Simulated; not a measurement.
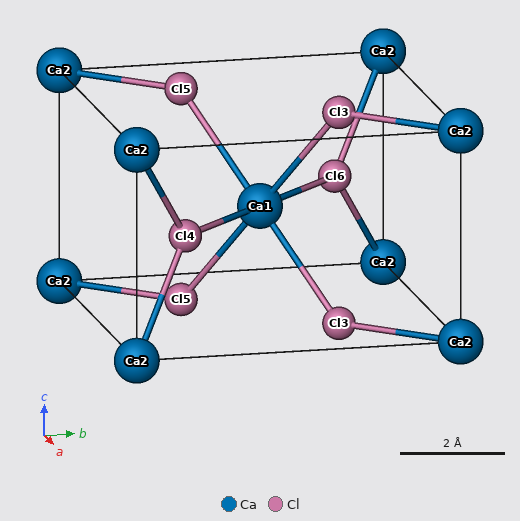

**Figure 1.** The structure (ball-and-stick view of the cell of the calculation, seen slightly off an axis; atoms are numbered from 1 in the order of the input).

# CaCl₂ (charge +0.25): single-point calculation

System: CaCl₂ (6 atoms in the cell, total charge +0.25).
Method: DFT PBE, scalar-relativistic, plane waves, PAW, no spin polarisation.

The structure derives from a Materials Project entry. Figures and captions count atoms from 1; the log counts them from 0 in places.

### The input
```yaml
crystal:
  lattice:
    - [6.40523845, 0.0, 0.0]
    - [0.0, 6.40523845, 0.0]
    - [0.0, 0.0, 4.18432545]
  atoms:
    - { symbol: Ca, position: [0.5, 0.5, 0.5] }
    - { symbol: Ca, position: [0.0, 0.0, 0.0] }
    - { symbol: Cl, position: [0.69679613, 0.69679613, 0.0] }
    - { symbol: Cl, position: [0.80320387, 0.19679613, 0.5] }
    - { symbol: Cl, position: [0.30320387, 0.30320387, 0.0] }
    - { symbol: Cl, position: [0.19679613, 0.80320387, 0.5] }
total_charge: 0.25
basis:
  ecutwfc: 420
  fft_grid_basis: typed
kpoints:
  mp_grid: { grid: [4, 4, 6] }
hamiltonian:
  xc: pbe
  pseudopotentials: { kind: paw }
scf:
  occupations: { method: gaussian, width: 0.05 }
output:
  forces: true
  stress: true
  eigenvalues: true
  bader: true
  write_density: true
  volumetric_format: npy
```

Run on 2 threads of Arm Neoverse N1, 98 GiB of memory available, shared host.

Launched with:
```bash
dft run input.yaml --threads 2 --pin off --max-ram 4096MiB --backend cpu --events-out ev --progress --plain --runs-dir out
```

### Output
```
Engine: dft, aarch64-unknown-linux-gnu
Pseudopotentials: kind: paw
Pseudopotential: Ca, paw, valence charge 10, recommended cutoff 420 eV (normal), Ca.paw
Pseudopotential: Cl, paw, valence charge 7, recommended cutoff 420 eV (normal), Cl.paw
Functional definition: PBE
  parameter kappa = 0.804
  parameter beta = 0.06672455060314922
  exchange = pbe_x(kappa = kappa, mu = beta*pi^2/3)
  correlation = pbe_c(beta = beta)
Crystal: 6 atoms, lattice volume = 171.671 Å³
Basis set: ecut = 420 eV, 3337 PW (Γ), exchange–correlation on 90×90×60 points (8 copies of the dense FFT grid, shifted against one another)
Bands: 30, of which v1, the nominal top of the filled ones, is band 24 counted from 1 (23 counted from 0)
Symmetry: 16 space group operations
Space group: P42/mnm (ITA 136), of the structure as read, at distance tolerance 5.6e-5 Å
k-points: 24 of 96
Non-local potential: Ca, projectors of the file, l = 0: 3, l = 1: 2, l = 2: 2
Non-local potential: Cl, projectors of the file, l = 0: 2, l = 1: 2, l = 2: 2
PAW form: soft (Blöchl's): semilocal exchange-correlation on the pseudo side does not see the compensation charge
PAW one-centre angular grid: Ca, 110 points (default); XC on 64 Gauss nodes
PAW one-centre angular grid: Cl, 110 points (default); XC on 64 Gauss nodes
Initial density: superposition of atomic densities (neutral atoms scaled as one to the charged cell's electrons: chi_scale 0, normalization atom), corrected by the library's trained network
Initial wavefunctions: pseudopotential atomic-orbital guess
Functional: x = pbe(κ = 0.804, μ = 0.2195149727645171), c = pbe(β = 0.06672455060314922)
SCF iter   1: F=—  HF=-7966.593223 eV  |F-HF|=—  |Δ(HF+E_count)|=         —  Δρ=5.74e-3  dr2=7.10e-2  ethr=1.77e-3  ⟨swp⟩=10.3  Hψ=4159  notcnv=0
preconditioner: auto → LDOS  [metal: Δε(μ)=0.037 eV  Ē_g=10.178 eV  σ=0.050 eV  W_gap=0.37  n_scr=38 (ndim 8)  ℏωp=16.0 eV  f_vac=0.095  D(μ)=2.96/eV (n_scr^D=10)  β→1.0]
SCF iter   2: F=—  HF=-7966.571164 eV  |F-HF|=—  |Δ(HF+E_count)|=   2.21e-2  Δρ=4.22e-3  dr2=3.11e-2  ethr=1.49e-4  ⟨swp⟩=3.4  Hψ=1709  notcnv=0  defer=41
SCF iter   3: F=—  HF=-7966.556029 eV  |F-HF|=—  |Δ(HF+E_count)|=   1.51e-2  Δρ=3.52e-4  dr2=3.11e-4  ethr=6.52e-5  ⟨swp⟩=3.0  Hψ=1456  notcnv=0  defer=41
SCF iter   4: F=—  HF=-7966.555980 eV  |F-HF|=—  |Δ(HF+E_count)|=   4.88e-5  Δρ=9.97e-5  dr2=1.96e-5  ethr=6.51e-7  ⟨swp⟩=2.0  Hψ=1249  notcnv=0  defer=41
SCF iter   5: F=—  HF=-7966.555978 eV  |F-HF|=—  |Δ(HF+E_count)|=   2.65e-6  Δρ=3.39e-5  dr2=2.11e-6  ethr=4.11e-8  ⟨swp⟩=2.0  Hψ=1011  notcnv=0  defer=39
SCF iter   6: F=—  HF=-7966.555978 eV  |F-HF|=—  |Δ(HF+E_count)|=   5.38e-7  Δρ=1.28e-5  dr2=2.57e-7  ethr=4.42e-9  ⟨swp⟩=2.0  Hψ=1056  notcnv=0  defer=39
SCF iter   7: F=-7966.555978 eV  HF=-7966.555978 eV  |F-HF|=7.49e-10  |Δ(HF+E_count)|=   5.51e-8  Δρ=1.77e-6  dr2=4.64e-9  ethr=2.09e-10  ⟨swp⟩=10.3  Hψ=3137  notcnv=0
SCF 1 converged in 7 iterations: F = -7966.555978 eV  dr2 = 4.64e-9
  greatest PAW one-centre occupation: 0.995 electrons in one spin orbital (limit 2), on the Ca atom at site 1 (counted from 0), in its partial waves of l = 0
SCF converged after 7 iterations
Free energy (F): -7966.555978 eV
Harris-Foulkes:  -7966.555978 eV  (|F-HF|=7.49e-10)
Internal energy: -7966.552078 eV  (E = F + TS)
E sigma→0 (E₀):  -7966.554028 eV
Entropy (-TS):   -0.003900 eV (-0.650 meV/atom)
Fermi energy:    1.362681 eV
--- Per-component energies (eV) ---
  E_band       = -443.506693
  E_kinetic    = 1198.799183
  E_local      = -2840.428307  (includes V_loc(G=0)·N_el)
  E_nonlocal   = 240.218793
  E_hartree    = 952.186393
  E_xc         = -702.745029
  E_vxc        = -829.996274  (∫ρ·V_xc dr)
  E_paw        = -4353.837602  (= ΣΔE_a)
  E_vpaw       = -116.471021  (= ΣTr[D̂ρ^β])
  E_aug_tail   = 0.000347  (compensation charges beyond the density's cutoff)
  E_ewald      = -2460.745857
  E_smearing   = -0.003900  (= −TS)
  E_closure    = 0.000000  (closes the sum)
  E_deformation_potential = 2.543761  (in the stress; not in F)
  Σ components = -7966.555978   (vs F -7966.555978, Δ=0.00e0)
--- Forces (eV/Å), atoms counted from 1 ---
  atom   1  Ca    -0.00000000    -0.00000000    -0.00000000
  atom   2  Ca     0.00000000    -0.00000000     0.00000000
  atom   3  Cl     0.01088005     0.01088005     0.00000000
  atom   4  Cl    -0.01088005     0.01088005    -0.00000000
  atom   5  Cl    -0.01088005    -0.01088005    -0.00000000
  atom   6  Cl     0.01088005    -0.01088005     0.00000000
  max |Σ_I F_I| component: 6.94e-18 eV/Å
--- Stress (GPa, compression-positive) ---
        1.129045       0.000000       0.000000
        0.000000       1.129045       0.000000
        0.000000       0.000000       1.188068
  P = ⅓ Tr σ = 1.1487 GPa (11.487 kbar)
--- Band table (eV; the first three rows and the last of 24) ---
  k-point 0: bands = ["-36.8249", "-36.8237", "-17.8948", "-17.8948", "-17.8471", "-17.8471", "-17.8296", "-17.8240", "-11.5769", "-11.2062", "-11.0900", "-11.0900", "-1.1724", "-0.2586", "-0.1496", "0.2474", "0.2474", "0.3390", "0.3390", "0.3760", "1.0723", "1.2911", "1.2911", "1.5272", "7.0106", "7.1761", "7.5463", "7.9402", "7.9402", "7.9486"]
  k-point 1: bands = ["-36.8241", "-36.8231", "-17.8869", "-17.8869", "-17.8514", "-17.8470", "-17.8465", "-17.8465", "-11.5080", "-11.1840", "-11.1066", "-11.1066", "-1.0439", "-0.2254", "-0.0337", "0.1055", "0.1055", "0.1783", "0.4896", "0.4896", "0.7356", "1.1865", "1.1865", "1.4328", "7.3101", "7.6491", "7.8176", "7.8233", "7.8233", "7.8691"]
  k-point 2: bands = ["-36.8226", "-36.8221", "-17.8944", "-17.8922", "-17.8702", "-17.8702", "-17.8462", "-17.8462", "-11.3499", "-11.1594", "-11.1399", "-11.1399", "-0.7287", "-0.2013", "-0.1413", "0.0628", "0.0628", "0.1212", "0.2864", "0.5458", "0.5458", "0.9711", "0.9711", "1.1494", "7.8002", "7.8490", "7.8891", "7.8891", "8.2156", "8.3739"]
  k-point 23: bands = ["-36.8217", "-36.8217", "-17.9149", "-17.9149", "-17.8608", "-17.8608", "-17.8475", "-17.8475", "-11.1908", "-11.1908", "-11.1724", "-11.1724", "-0.7891", "-0.7891", "-0.3331", "-0.3331", "0.2813", "0.2813", "0.4785", "0.4785", "1.0400", "1.0400", "1.1968", "1.1968", "7.8315", "7.8315", "7.8461", "7.8461", "8.5194", "8.5194"]
--- Bader charges: 6 sites ---
  site symbol  charge [e]  shift [e]
     0     Ca      1.5875     0.0001
     1     Ca      1.5875     0.0001
     2     Cl     -0.7313     0.0000
     3     Cl     -0.7313     0.0000
     4     Cl     -0.7313     0.0000
     5     Cl     -0.7313     0.0000
  estimated error of the sums over rays = 1.7e-4 e
```

### Summary

| quantity | value |
| --- | --- |
| outcome | converged |
| space group (tolerance 0.01 Å) | P4₂/mnm (136) |
| electrons treated | 47.750 |
| free energy | −7966.5560 eV |
| Fermi energy | 1.363 eV |
| gap on the k-point mesh | none (metallic) |
| pressure | 1.15 GPa |
| largest force (length of the vector) | 0.015 eV/Å |
| wall time | 29 s (CPU time 56 s) |
| peak memory | 0.43 GiB |
